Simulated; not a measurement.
# Charge state 0 of O_i (8-fold void) in SiO2 (P3_221)

Aim: the structure, spin and electronic states of O_i (8-fold void) in SiO2 (P3_221) with charge 0. The model is a cell of 72 host atoms with 1 O put in.

Program: an electronic-structure code. Level of theory: plane-wave PAW DFT, PBEsol; relaxation and single points of a defect supercell. Results are calculated unless marked as measured.

## Step 1: Starting point

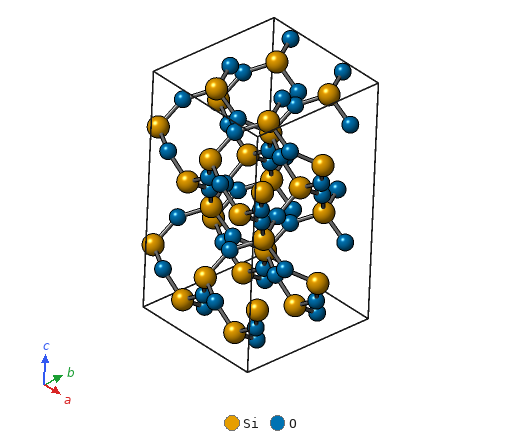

The cell as given, slightly off an axis (silicon orange, oxygen blue). Some periodic images of atoms are drawn too.

The cell holds 73 atoms: 24 Si and 49 O. Its edges and angles: a = 9.896 Å, b = 9.896 Å, c = 10.882 Å, α = 90.0°, β = 90.0°, γ = 120.0°. It derives from SiO2 (space group P3_221). Nearest the centre at fractional (1.000, 0.174, 0.417): O73 at 0.00 Å, O53 at 2.28 Å, O4 at 2.28 Å, O59 at 2.28 Å, O7 at 2.28 Å, O15 at 2.39 Å, O45 at 2.39 Å, Si11 at 2.48 Å.

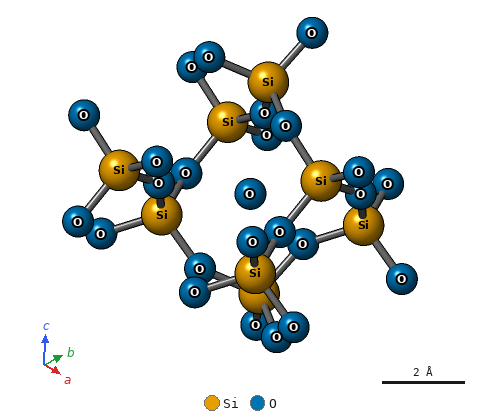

The atoms within 5 Å of the centre.

As a file:

```xyz
73
Lattice="9.8965 0.0000 0.0000 -4.9482 8.5706 0.0000 0.0000 0.0000 10.8825" Properties=species:S:1:pos:R:3 pbc="T T T"
Si   -1.1635    2.0152    1.8137
Si    1.3106    2.2701    0.0000
Si    2.3270    0.0000    3.6275
O    -1.0939    3.1405    2.9817
O     0.7926    3.6624    4.7954
O     0.3013    1.7677    1.1679
O     1.3802    1.1448    4.2733
O     2.7754    2.5176    0.6458
O     3.2668    0.6229    2.4595
Si   -1.1635    2.0152    7.2550
Si    1.3106    2.2701    5.4412
Si    2.3270    0.0000    9.0687
O    -1.0939    3.1405    8.4229
O     0.7926    3.6624   10.2367
O     0.3013    1.7677    6.6092
O     1.3802    1.1448    9.7145
O     2.7754    2.5176    6.0870
O     3.2668    0.6229    7.9008
Si   -3.6376    6.3005    1.8137
Si   -1.1635    6.5554    0.0000
Si   -0.1471    4.2853    3.6275
O    -3.5680    7.4258    2.9817
O    -1.6815    7.9477    4.7954
O    -2.1728    6.0530    1.1679
O    -1.0939    5.4301    4.2733
O     0.3013    6.8029    0.6458
O     0.7926    4.9082    2.4595
Si   -3.6376    6.3005    7.2550
Si   -1.1635    6.5554    5.4412
Si   -0.1471    4.2853    9.0687
O    -3.5680    7.4258    8.4229
O    -1.6815    7.9477   10.2367
O    -2.1728    6.0530    6.6092
O    -1.0939    5.4301    9.7145
O     0.3013    6.8029    6.0870
O     0.7926    4.9082    7.9008
Si    3.7848    2.0152    1.8137
Si    6.2589    2.2701    0.0000
Si    7.2752    0.0000    3.6275
O     3.8543    3.1405    2.9817
O     5.7409    3.6624    4.7954
O     5.2495    1.7677    1.1679
O     6.3284    1.1448    4.2733
O     7.7236    2.5176    0.6458
O     8.2150    0.6229    2.4595
Si    3.7848    2.0152    7.2550
Si    6.2589    2.2701    5.4412
Si    7.2752    0.0000    9.0687
O     3.8543    3.1405    8.4229
O     5.7409    3.6624   10.2367
O     5.2495    1.7677    6.6092
O     6.3284    1.1448    9.7145
O     7.7236    2.5176    6.0870
O     8.2150    0.6229    7.9008
Si    1.3106    6.3005    1.8137
Si    3.7848    6.5554    0.0000
Si    4.8011    4.2853    3.6275
O     1.3802    7.4258    2.9817
O     3.2668    7.9477    4.7954
O     2.7754    6.0530    1.1679
O     3.8543    5.4301    4.2733
O     5.2495    6.8029    0.6458
O     5.7409    4.9082    2.4595
Si    1.3106    6.3005    7.2550
Si    3.7848    6.5554    5.4412
Si    4.8011    4.2853    9.0687
O     1.3802    7.4258    8.4229
O     3.2668    7.9477   10.2367
O     2.7754    6.0530    6.6092
O     3.8543    5.4301    9.7145
O     5.2495    6.8029    6.0870
O     5.7409    4.9082    7.9008
O     9.0367    1.4892    4.5344
```

Known beforehand: the electronic dielectric constant, (2.49, 2.49, 2.52), and the static one, (4.63, 4.63, 4.85), from a response run on this crystal (DFPT, PBEsol) at that run's own cell.

The cell's shortest repeat is 9.9 Å.

The total moment is held at 2 μB.

## Step 2: Geometry, PBEsol

Each atom starts 0.05 Å or so off its site in a random direction: a symmetric start keeps its symmetry, and would miss off-centre moves and Jahn–Teller distortions. Forces are taken at one point at (¼, ¼, ¼). The moment is locked at 2 μB to get this spin state; other moments, where tried, are runs of their own.

q0_M2.relax/input.yaml

```yaml
crystal:
  lattice:
    - [4.94823701, 0.0, 0.0]
    - [-2.4741185, 4.28529895, 0.0]
    - [0.0, 0.0, 5.44124108]
  atoms:
    - { symbol: Si, position: [0.0, 0.47026278, 0.33333333] }
    - { symbol: Si, position: [0.52973722, 0.52973722, 0.0] }
    - { symbol: Si, position: [0.47026278, 0.0, 0.66666667] }
    - { symbol: O, position: [0.14535761, 0.73286517, 0.54798097] }
    - { symbol: O, position: [0.58750755, 0.85464239, 0.8813143] }
    - { symbol: O, position: [0.26713483, 0.41249245, 0.21464764] }
    - { symbol: O, position: [0.41249245, 0.26713483, 0.78535236] }
    - { symbol: O, position: [0.85464239, 0.58750755, 0.1186857] }
    - { symbol: O, position: [0.73286517, 0.14535761, 0.45201903] }
  supercell: [2, 2, 2]
  defects:
    - { interstitial: { symbol: O, position: [1.0, 0.173757, 0.416667] } }
basis:
  ecutwfc: 420
  xc_grid: 2
hamiltonian:
  xc: pbesol
  pseudopotentials: { kind: paw, paw: { folder: soft_1 }, xc_functional: pbe }
kpoints:
  mp_grid: { grid: [1, 1, 1], shift: [0.25, 0.25, 0.25] }
magnetization:
  spin_polarized: true
  initial_magnetization: 2
  spin_locking: { lock_magnetization: hard }
scf:
  occupations: { method: fixed }
  max_iter: 80
output:
  forces: true
  charged_corrections: { epsilon: [2.49, 2.49, 2.52], static_epsilon: [4.63, 4.63, 4.85] }
relax:
  f_tol: 0.02
  max_steps: 80
  random_displacement: { amplitude: 0.05, seed: 796 }
checkpoint:
  write: "../q0_M2.relax.run"
  compress: false
  write_wavefunctions: true
  write_every: 100000
```

Launch:

```console
$ dft run input.yaml --threads 4 --pin off --max-ram 7536MiB --backend cpu --events-out ev --progress --plain --runs-dir out
```

Numbers of over 12 decimals in the logs are rounded to 6 here.

Output:

```text
[... repeated set-up lines and file paths are left out, and long positions are rounded to six places ...]
Engine: dft, aarch64-unknown-linux-gnu
Pseudopotentials: kind: paw
Pseudopotential: Si, paw, valence charge 4, recommended cutoff 420 eV (normal), soft_1/Si.paw
Pseudopotential: O, paw, valence charge 6, recommended cutoff 420 eV (normal), soft_1/O.paw
Functional definition: PBEsol
  exchange = pbesol_x
  correlation = pbesol_c
Crystal: 73 atoms, lattice volume = 923.038 Å³
Basis set: ecut = 420 eV, 18049 PW (Γ), exchange–correlation on 144×144×150 points (8 copies of the dense FFT grid, shifted against one another)
Bands: 269, of which v1, the nominal top of the filled ones, is band 195 counted from 1 (194 counted from 0)
Symmetry: 1 space group operations
k-points: 1
Non-local potential: Si, projectors of the file, l = 0: 2, l = 1: 2, l = 2: 1
Non-local potential: O, projectors of the file, l = 0: 2, l = 1: 2, l = 2: 1
PAW form: soft (Blöchl's): semilocal exchange-correlation on the pseudo side does not see the compensation charge
PAW frozen core: Si, regenerated for the run's functional, and the local potential with it (the file was generated under x = pbe(κ = 0.804, μ = 0.219515), c = pbe(β = 0.066725))
PAW frozen core: O, regenerated for the run's functional, and the local potential with it (the file was generated under x = pbe(κ = 0.804, μ = 0.219515), c = pbe(β = 0.066725))
PAW one-centre angular grid: Si, 110 points (default); XC on 64 Gauss nodes
PAW one-centre angular grid: O, 110 points (default); XC on 64 Gauss nodes
Initial density: superposition of atomic densities (chi_scale 0.1, normalization cell, long waves kept (reshape's long-wave potential 0.19 eV rms))
Starting moments: Σ|m| = 2 μB on 73 of 73 sites
Initial wavefunctions: pseudopotential atomic-orbital guess
Functional: x = pbesol(κ = 0.804, μ = 0.123457), c = pbesol(β = 0.046)
SCF iter   1: F=—  HF=-42505.181421 eV  |F-HF|=—  |Δ(HF+E_count)|=         —  Δρ=6.83e-2 (↑6.20e-2 ↓6.83e-2)  dr2=1.30e2  dr2_m=3.20e0  M=2.000 μB ∫|m|=2.093 μB  β_m=0.30  ethr=3.10e-3  ⟨swp⟩=5.0  Hψ=1750  notcnv=0  defer=138
preconditioner: auto → Resta (q_TF=auto, 2.363 Å⁻¹)  ε∞=2.9  [insulator: Δε(μ)=0.528 eV  Ē_g=17.694 eV  n_scr=212 (ndim 8)  ℏωp=24.1 eV  f_vac=0.007  ε∞_Penn≈2.9]
spin=Collinear: Resta preconditioning applied to the charge; magnetization (m = ρ↑ − ρ↓) channel mixes plain (no charge-response kernel on spin).
SCF iter   2: F=—  HF=-42476.174980 eV  |F-HF|=—  |Δ(HF+E_count)|=    2.90e1  Δρ=3.29e-2 (↑3.08e-2 ↓3.29e-2)  dr2=2.82e1  dr2_m=1.57e0  M=2.000 μB ∫|m|=2.075 μB  β_m=0.42  ethr=3.10e-3  ⟨swp⟩=3.0  Hψ=955  notcnv=0  defer=143
SCF iter   3: F=—  HF=-42470.352065 eV  |F-HF|=—  |Δ(HF+E_count)|=    5.82e0  Δρ=1.40e-2 (↑1.35e-2 ↓1.40e-2)  dr2=2.78e0  dr2_m=3.18e-1  M=2.000 μB ∫|m|=2.074 μB  β_m=0.64  ethr=3.10e-3  ⟨swp⟩=2.0  Hψ=853  notcnv=0  defer=143
SCF iter   4: F=—  HF=-42470.431826 eV  |F-HF|=—  |Δ(HF+E_count)|=   7.98e-2  Δρ=3.74e-3 (↑3.62e-3 ↓3.74e-3)  dr2=3.98e-1  dr2_m=6.19e-3  M=2.000 μB ∫|m|=2.087 μB  β_m=0.55  ethr=7.12e-4  ⟨swp⟩=2.5  Hψ=824  notcnv=0  defer=143
SCF iter   5: F=—  HF=-42470.391853 eV  |F-HF|=—  |Δ(HF+E_count)|=   4.00e-2  Δρ=9.17e-4 (↑7.92e-4 ↓9.17e-4)  dr2=2.58e-2  dr2_m=8.25e-4  M=2.000 μB ∫|m|=2.087 μB  β_m=0.74  ethr=1.02e-4  ⟨swp⟩=3.0  Hψ=855  notcnv=0  defer=144
SCF iter   6: F=—  HF=-42470.422156 eV  |F-HF|=—  |Δ(HF+E_count)|=   3.03e-2  Δρ=4.31e-4 (↑3.77e-4 ↓4.31e-4)  dr2=3.96e-3  dr2_m=1.41e-4  M=2.000 μB ∫|m|=2.086 μB  β_m=0.80  ethr=6.61e-6  ⟨swp⟩=2.5  Hψ=732  notcnv=0  defer=144
SCF iter   7: F=—  HF=-42470.425858 eV  |F-HF|=—  |Δ(HF+E_count)|=   3.70e-3  Δρ=2.36e-4 (↑1.82e-4 ↓2.36e-4)  dr2=1.18e-3  dr2_m=3.62e-5  M=2.000 μB ∫|m|=2.086 μB  β_m=0.68  ethr=1.02e-6  ⟨swp⟩=2.0  Hψ=792  notcnv=0  defer=144
SCF iter   8: F=—  HF=-42470.425904 eV  |F-HF|=—  |Δ(HF+E_count)|=   4.59e-5  Δρ=5.86e-5 (↑4.41e-5 ↓5.86e-5)  dr2=6.78e-5  dr2_m=8.55e-6  M=2.000 μB ∫|m|=2.085 μB  β_m=0.84  ethr=3.03e-7  ⟨swp⟩=2.0  Hψ=758  notcnv=0  defer=144
SCF iter   9: F=—  HF=-42470.426019 eV  |F-HF|=—  |Δ(HF+E_count)|=   1.15e-4  Δρ=2.70e-5 (↑2.70e-5 ↓2.64e-5)  dr2=1.78e-5  dr2_m=1.16e-7  M=2.000 μB ∫|m|=2.085 μB  β_m=0.70  ethr=2.56e-9  ⟨swp⟩=5.0  Hψ=1765  notcnv=0
SCF iter  10: F=-42470.426020 eV  HF=-42470.426019 eV  |F-HF|=1.05e-6  |Δ(HF+E_count)|=   5.88e-8  Δρ=7.76e-6 (↑4.46e-6 ↓7.76e-6)  dr2=7.94e-7  dr2_m=1.04e-7  M=2.000 μB ∫|m|=2.085 μB  ethr=2.56e-9  ⟨swp⟩=4.0  Hψ=1604  notcnv=0
SCF 1 converged in 10 iterations: F = -42470.426020 eV  dr2 = 7.94e-7
  greatest PAW one-centre occupation: 0.897 electrons in one spin orbital (limit 2), on the O atom at site 72 (counted from 0), in its partial waves of l = 0
relax step   1: F+E_penalty+E_count = -42470.42601994 eV  Δ(F+E_penalty+E_count) = +0.000e0 eV  max|allowed force component| = 4.116e0 eV/Å  Δτ_max = 0.0000 Å  (10 SCF iters, dr2 threshold 1.00e-5 eV, accepted)
[... the SCF cycles and remarks between the steps are left out from here to the last step ...]
relax step   2: F+E_penalty+E_count = -42472.43319614 eV  Δ(F+E_penalty+E_count) = -2.007e0 eV  max|allowed force component| = 2.436e0 eV/Å  Δτ_max = 0.1105 Å  (6 SCF iters, dr2 threshold 1.00e-4 eV, accepted)
relax step   3: F+E_penalty+E_count = -42473.73162590 eV  Δ(F+E_penalty+E_count) = -1.298e0 eV  max|allowed force component| = 6.194e-1 eV/Å  Δτ_max = 0.2000 Å  (8 SCF iters, dr2 threshold 1.00e-4 eV, accepted)
relax step   4: F+E_penalty+E_count = -42473.84899108 eV  Δ(F+E_penalty+E_count) = -1.174e-1 eV  max|allowed force component| = 2.960e-1 eV/Å  Δτ_max = 0.1327 Å  (8 SCF iters, dr2 threshold 2.48e-5 eV, accepted)
relax step   5: F+E_penalty+E_count = -42473.89159166 eV  Δ(F+E_penalty+E_count) = -4.260e-2 eV  max|allowed force component| = 2.063e-1 eV/Å  Δτ_max = 0.1369 Å  (8 SCF iters, dr2 threshold 5.66e-6 eV, accepted)
relax step   6: F+E_penalty+E_count = -42473.92208085 eV  Δ(F+E_penalty+E_count) = -3.049e-2 eV  max|allowed force component| = 2.627e-1 eV/Å  Δτ_max = 0.1419 Å  (8 SCF iters, dr2 threshold 9.72e-6 eV, accepted)
relax step   7: F+E_penalty+E_count = -42473.91373539 eV  Δ(F+E_penalty+E_count) = +8.345e-3 eV  max|allowed force component| = 5.126e-1 eV/Å  Δτ_max = 0.2000 Å  (8 SCF iters, dr2 threshold 3.35e-5 eV, rejected (line search))
relax step   8: F+E_penalty+E_count = -42473.94652228 eV  Δ(F+E_penalty+E_count) = -2.444e-2 eV  max|allowed force component| = 2.380e-1 eV/Å  Δτ_max = 0.0975 Å  (10 SCF iters, accepted)
relax step   9: F+E_penalty+E_count = -42473.95196267 eV  Δ(F+E_penalty+E_count) = -5.440e-3 eV  max|allowed force component| = 1.240e-1 eV/Å  Δτ_max = 0.0683 Å  (6 SCF iters, dr2 threshold 4.65e-5 eV, accepted)
relax step  10: F+E_penalty+E_count = -42473.95048555 eV  Δ(F+E_penalty+E_count) = +1.477e-3 eV  max|allowed force component| = 1.137e-1 eV/Å  Δτ_max = 0.0384 Å  (7 SCF iters, dr2 threshold 4.17e-6 eV, rejected (line search))
relax step  11: F+E_penalty+E_count = -42473.95347345 eV  Δ(F+E_penalty+E_count) = -1.511e-3 eV  max|allowed force component| = 6.602e-2 eV/Å  Δτ_max = 0.0183 Å  (9 SCF iters, accepted)
relax step  12: F+E_penalty+E_count = -42473.95416182 eV  Δ(F+E_penalty+E_count) = -6.884e-4 eV  max|allowed force component| = 2.607e-2 eV/Å  Δτ_max = 0.0092 Å  (6 SCF iters, dr2 threshold 1.18e-6 eV, accepted)
relax step  13: F+E_penalty+E_count = -42473.95358677 eV  Δ(F+E_penalty+E_count) = +5.751e-4 eV  max|allowed force component| = 2.543e-2 eV/Å  Δτ_max = 0.0126 Å  (8 SCF iters, rejected (line search))
SCF iter   1: F=—  HF=-42473.956471 eV  |F-HF|=—  |Δ(HF+E_count)|=         —  Δρ=4.22e-4 (↑3.96e-4 ↓4.22e-4)  dr2=3.70e-3  dr2_m=1.23e-4  M=2.000 μB ∫|m|=2.112 μB  β_m=0.30  ethr=9.45e-6  ⟨swp⟩=5.0  Hψ=1069  notcnv=0  defer=144
SCF iter   2: F=—  HF=-42473.955816 eV  |F-HF|=—  |Δ(HF+E_count)|=   6.56e-4  Δρ=3.06e-4 (↑2.91e-4 ↓3.06e-4)  dr2=2.02e-3  dr2_m=6.40e-5  M=2.000 μB ∫|m|=2.111 μB  β_m=0.65  ethr=9.49e-7  ⟨swp⟩=3.0  Hψ=833  notcnv=0  defer=143
SCF iter   3: F=—  HF=-42473.955337 eV  |F-HF|=—  |Δ(HF+E_count)|=   4.79e-4  Δρ=1.29e-4 (↑8.95e-5 ↓1.29e-4)  dr2=3.11e-4  dr2_m=1.07e-5  M=2.000 μB ∫|m|=2.111 μB  β_m=0.52  ethr=5.18e-7  ⟨swp⟩=2.0  Hψ=746  notcnv=0  defer=143
SCF iter   4: F=—  HF=-42473.955276 eV  |F-HF|=—  |Δ(HF+E_count)|=   6.07e-5  Δρ=4.33e-5 (↑4.04e-5 ↓4.33e-5)  dr2=3.03e-5  dr2_m=6.64e-7  M=2.000 μB ∫|m|=2.111 μB  β_m=0.76  ethr=7.96e-8  ⟨swp⟩=2.0  Hψ=744  notcnv=0  defer=138
SCF iter   5: F=—  HF=-42473.954250 eV  |F-HF|=—  |Δ(HF+E_count)|=   1.03e-3  Δρ=4.22e-5 (↑2.44e-5 ↓4.22e-5)  dr2=3.26e-5  dr2_m=1.60e-6  M=2.000 μB ∫|m|=2.111 μB  β_m=0.76  ethr=7.76e-9  ⟨swp⟩=2.0  Hψ=790  notcnv=0  defer=138
SCF iter   6: F=—  HF=-42473.954246 eV  |F-HF|=—  |Δ(HF+E_count)|=   4.57e-6  Δρ=9.41e-6 (↑9.19e-6 ↓9.41e-6)  dr2=2.37e-6  dr2_m=1.48e-8  M=2.000 μB ∫|m|=2.111 μB  β_m=0.73  ethr=7.76e-9  ⟨swp⟩=2.0  Hψ=742  notcnv=0  defer=138
SCF iter   7: F=—  HF=-42473.954245 eV  |F-HF|=—  |Δ(HF+E_count)|=   6.93e-7  Δρ=4.18e-6 (↑2.70e-6 ↓4.18e-6)  dr2=3.42e-7  dr2_m=1.37e-8  M=2.000 μB ∫|m|=2.111 μB  β_m=0.70  ethr=6.09e-10  ⟨swp⟩=2.0  Hψ=765  notcnv=0  defer=138
SCF iter   8: F=-42473.954245 eV  HF=-42473.954245 eV  |F-HF|=8.04e-9  |Δ(HF+E_count)|=   1.15e-8  Δρ=1.47e-6 (↑1.33e-6 ↓1.47e-6)  dr2=5.11e-8  dr2_m=1.01e-9  M=2.000 μB ∫|m|=2.111 μB  ethr=2.56e-11  ⟨swp⟩=4.5  Hψ=1605  notcnv=0
SCF 14 converged in 8 iterations: F = -42473.954245 eV  dr2 = 5.11e-8
relax step  14: F+E_penalty+E_count = -42473.95424485 eV  Δ(F+E_penalty+E_count) = -8.303e-5 eV  max|allowed force component| = 1.131e-2 eV/Å  Δτ_max = 0.0042 Å  (8 SCF iters, accepted)
NSCF: frozen V_eff on 1 k-points
the band table was solved once a step of the walk had ended and its energy, with any forces and stress, was formed, with the checks that follow a solve (2924 applications of the Hamiltonian). They found nothing against the state; [...]
SCF converged after 8 iterations
Stability checked in part: among states of this total moment the steps that led to this state did not find it unstable. No probe was made; neither looks for a lower state of another moment (fixed_total_moment; see scf.lower_state_search)
Magnetization: 2.0000 μB (196.0000 up, 194.0000 down)
Absolute magnetization: 2.1117 μB (∫|ρ↑−ρ↓|, with the PAW one-centre terms)
Spin contamination: 0.0058 ħ² per cell (⟨S²⟩ above its minimum at these occupations)
Per-site moments (μB) at R_I (Å): [(-0.00012415, 0.666441), (-1.9401474172514935e-5, 0.667389), (-9.421509884383269e-6, 0.664974), [... 70 left out ...]
Free energy (F): -42473.954245 eV
Harris-Foulkes:  -42473.954245 eV  (|F-HF|=8.04e-9)
Internal energy: -42473.954245 eV  (E = F + TS)
E sigma→0 (E₀):  -42473.954245 eV
Fermi energy:    2.598303 (↑ 2.494139, ↓ 2.598303) eV
--- Per-component energies (eV) ---
  E_band       = -1723.003287
  E_kinetic    = 9455.799409
  E_local      = -23770.979899  (includes V_loc(G=0)·N_el)
  E_nonlocal   = 3113.514278
  E_hartree    = 8663.629407
  E_xc         = -4828.493031
  E_vxc        = -5621.514308  (∫ρ·V_xc dr)
  E_paw        = -19690.266314  (= ΣΔE_a)
  E_vpaw       = -2227.122539  (= ΣTr[D̂ρ^β])
  E_aug_tail   = 0.040721  (compensation charges beyond the density's cutoff)
  E_ewald      = -15419.685380
  E_core_change = 2.486565  (= ΣΔE_core)
  E_smearing   = -0.000000  (= −TS)
  E_closure    = -0.000000  (closes the sum)
  Σ components = -42473.954245   (vs F -42473.954245, Δ=0.00e0)
--- Forces (eV/Å), atoms counted from 1 ---
  atom   1  Si    -0.00285822    -0.00681715     0.00214715
  atom   2  Si    -0.00054210    -0.00098815     0.00075664
  [... 1 atom left out ...]
  atom   4  O      0.00168508     0.00311814     0.00259512
  atom   5  O     -0.00007275     0.00039740    -0.00005463
  [... 1 atom left out ...]
  atom   7  O     -0.00070082    -0.00097164    -0.00106834
  [... 3 atoms left out ...]
  atom  11  Si    -0.00114653     0.00067853    -0.00106639
  [... 3 atoms left out ...]
  atom  15  O     -0.00205402     0.00004930     0.00276233
  [... 23 atoms left out ...]
  atom  39  Si     0.01130756    -0.00475790    -0.00354712
  [... 5 atoms left out ...]
  atom  45  O      0.00121434     0.00235299     0.00411009
  [... 7 atoms left out ...]
  atom  53  O     -0.00025079     0.00175389    -0.00067219
  [... 5 atoms left out ...]
  atom  59  O      0.00026849     0.00188210    -0.00049416
  [... 13 atoms left out ...]
  atom  73  O      0.00356474    -0.00041095    -0.00250871
  max |Σ_I F_I| component: 1.93e-5 eV/Å
--- Band table (eV) ---
  k-point 0 ↑: bands = ["-16.9604", "-16.6890", "-16.6216", "-16.5898", [... 261 left out ...] "14.1283", "14.1831", "14.2179", "14.2434"]
  k-point 0 ↓: bands = ["-16.7785", "-16.6194", "-16.6028", "-16.5552", [... 261 left out ...] "14.1351", "14.1950", "14.2268", "14.2547"]
--- Relaxed structure (14 steps of the walk, 11 accepted, 0 SCFs on fresh bases) ---
  F+E_penalty+E_count = -42473.95424485 eV   max|allowed force component| = 1.131e-2 eV/Å
  atoms:
    - { symbol: Si, position: [0.003931, 0.239255, 0.158240] }
    - { symbol: Si, position: [0.268228, 0.262465, 0.000285] }
    [... 1 atom left out ...]
    - { symbol: O, position: [0.077156, 0.375945, 0.261947] }
    - { symbol: O, position: [0.289587, 0.424303, 0.436090] }
    [... 1 atom left out ...]
    - { symbol: O, position: [0.219681, 0.134733, 0.394234] }
    [... 3 atoms left out ...]
    - { symbol: Si, position: [0.266058, 0.266163, 0.499379] }
    [... 3 atoms left out ...]
    - { symbol: O, position: [0.136790, 0.209275, 0.608805] }
    [... 23 atoms left out ...]
    - { symbol: Si, position: [0.749623, 0.019288, 0.339526] }
    [... 5 atoms left out ...]
    - { symbol: O, position: [0.860288, 0.076270, 0.212366] }
    [... 7 atoms left out ...]
    - { symbol: O, position: [0.925364, 0.294234, 0.561716] }
    [... 5 atoms left out ...]
    - { symbol: O, position: [0.770696, 0.910451, 0.445463] }
    [... 13 atoms left out ...]
    - { symbol: O, position: [-0.049508, 0.144497, 0.403039] }
```

Elapsed: 5.4 min, on 4 threads of Arm Neoverse V2, shared host; peak memory 2.7 GiB.

(Continued in part 2 of 2.)

[Logs are printed without paths, hosts, clocks, repeated set-up lines and the standing remarks that a program may print on its own settings, such as how far it seeks lower states.]

[Hosts, paths, dates, database ids (printed as entryN), source tags and the programs' standing remarks are cut or masked in the printed files.]

[A defect's name tells the site on which it was built; relaxed atoms can leave that site.]

[For some hosts the program warned that the k-mesh of the response run may be too coarse for force constants and the static dielectric constant; such warnings are not shown here.]
